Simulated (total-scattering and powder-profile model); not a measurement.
# Cr₅Si₃C: one structure, two pair distribution functions

Cr₅Si₃C (space group P6₃/mcm, No. 193), a = 6.931 Å and c = 4.818 Å (computed by DFT). Both functions were computed from this structure, cut at Q = 35 Å⁻¹.

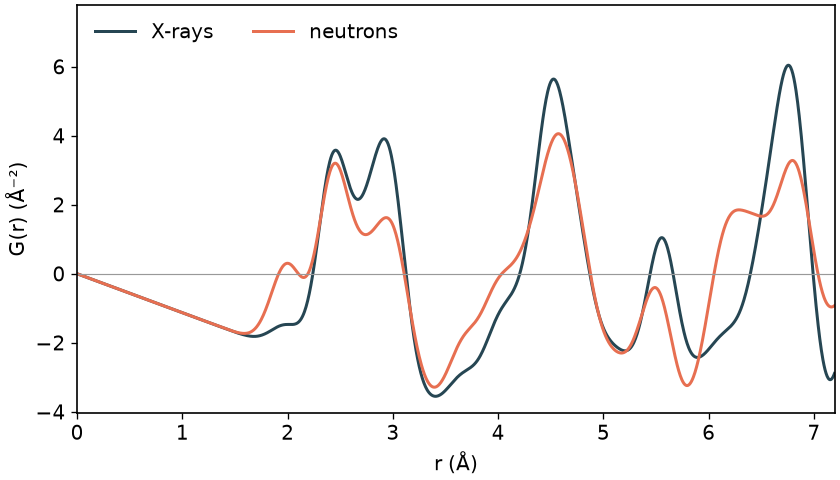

Every pair of atoms contributes at the same distance to both curves, but not with the same weight, since it counts by the product of what both atoms scatter. C–C pairs, nearest at 2.41 Å, have a weight of 0.10 with X-rays and 2.58 with neutrons (1 would be a pair of average scatterers). X-rays weigh atoms by their electrons (Cr 24, Si 14 and C 6), neutrons by nuclear scattering lengths (Cr 3.6 fm, Si 4.1 fm and C 6.6 fm). The run says nothing on whether this crystal structure is the stable one.
